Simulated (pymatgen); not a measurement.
# MgIn₂O₄ seen with X-rays and with neutrons

MgIn₂O₄ (space group Fd3̄m, No. 227), with a = 9.060 Å (computed by DFT). The two patterns below are simulations from the same structure, for Mo Kα₁ radiation (0.7093 Å) and neutrons of 1.225 Å (without magnetic scattering). The axis Q = 4π sin θ/λ doesn’t depend on the wavelength, so lines of the same planes stand at the same place.

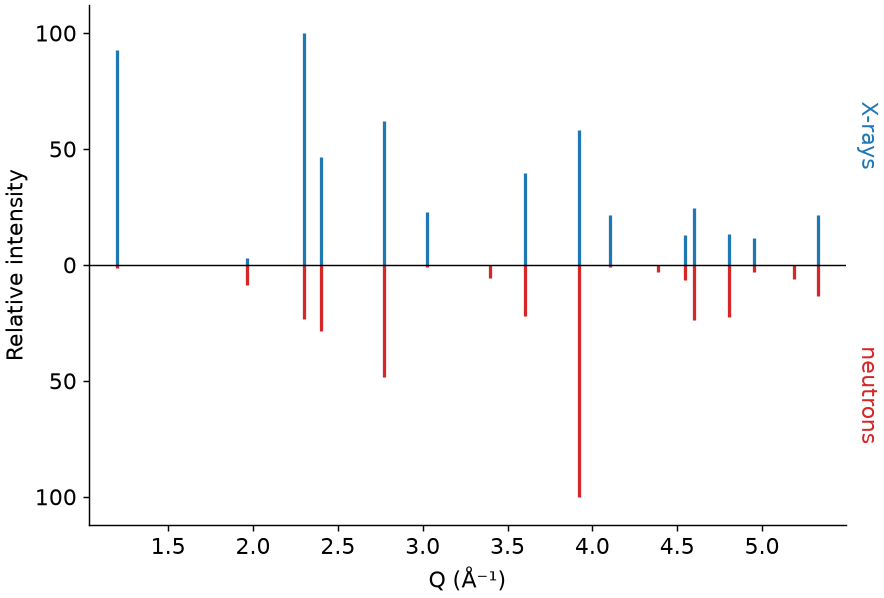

In the range that both cover, (311) (d = 2.732 Å) is the strongest line with X-rays and (440) (d = 1.601 Å) with neutrons. (440) goes from 58 % with X-rays to 100 % with neutrons. (111) goes from 93 % with X-rays to 1 % with neutrons. X-rays scatter from electrons, so In with 49 of them outweighs O with 8, and the atoms' scattering falls off towards high Q. Neutrons scatter from nuclei, without such a fall-off, and with scattering lengths that have nothing to do with the number of electrons: 4.1 fm for In, 5.4 fm for Mg and 5.8 fm for O. The X-ray pattern was computed with B factors of 0.2 to 0.4 Å², the neutron pattern with the atoms at rest. Both patterns are scaled to their strongest line in the range shown; lines under about 2 % are missing.

What the underlying runs cost (pymatgen, MgIn2O4), all on 1 thread of Arm Neoverse N1, shared host:

| run | wall time |
| --- | --- |
| X-ray powder pattern | 3.5 s |
| neutron powder pattern | 3.5 s |
